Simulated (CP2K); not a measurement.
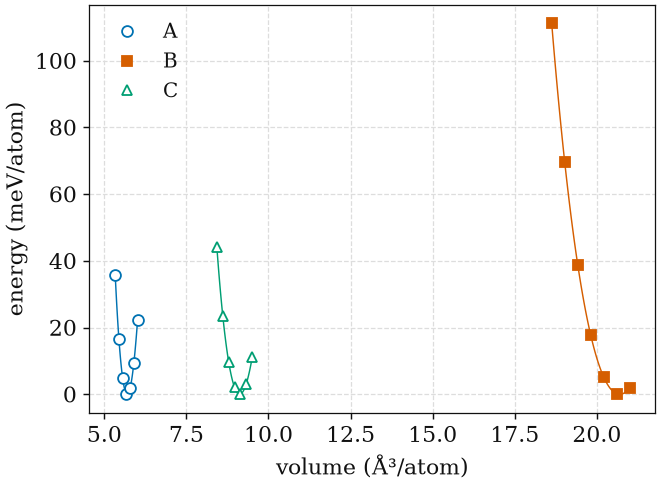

Plotted: energy against volume, with one curve for each compound, for BN, C and SnPt (all in space group P6_3/mmc (No. 194)). The labels are replaced by letters.

Calculation (CP2K 2026.2): DFT in Gaussian orbitals with a plane-wave density, no spin polarisation; energies at scaled volumes of the given cell, shape and fractions fixed, counted from the fit's minimum, third-order Birch-Murnaghan fit. Level: PBEsol.

- occupations: Fermi–Dirac
- smearing width: 0.05 eV
- potentials: GTH PBE with UZH TZVP basis
- density cutoff: 6123 eV

**Which letter stands for which compound?**

A: C; B: SnPt; C: BN.

Keep in mind: spin-orbit coupling left out, heavy elements (SnPt); shape and atomic fractions are frozen while scaling, which makes layered, chain and framework solids too stiff.

Timing: 3 timed runs behind this (PBEsol equation of state; inputs of 4 atoms) needed 2.3 to 2.9 min of wall time each, on 3 to 4 threads of Arm Neoverse V1 or Arm Neoverse V2. The hosts were shared, so the times are rough.
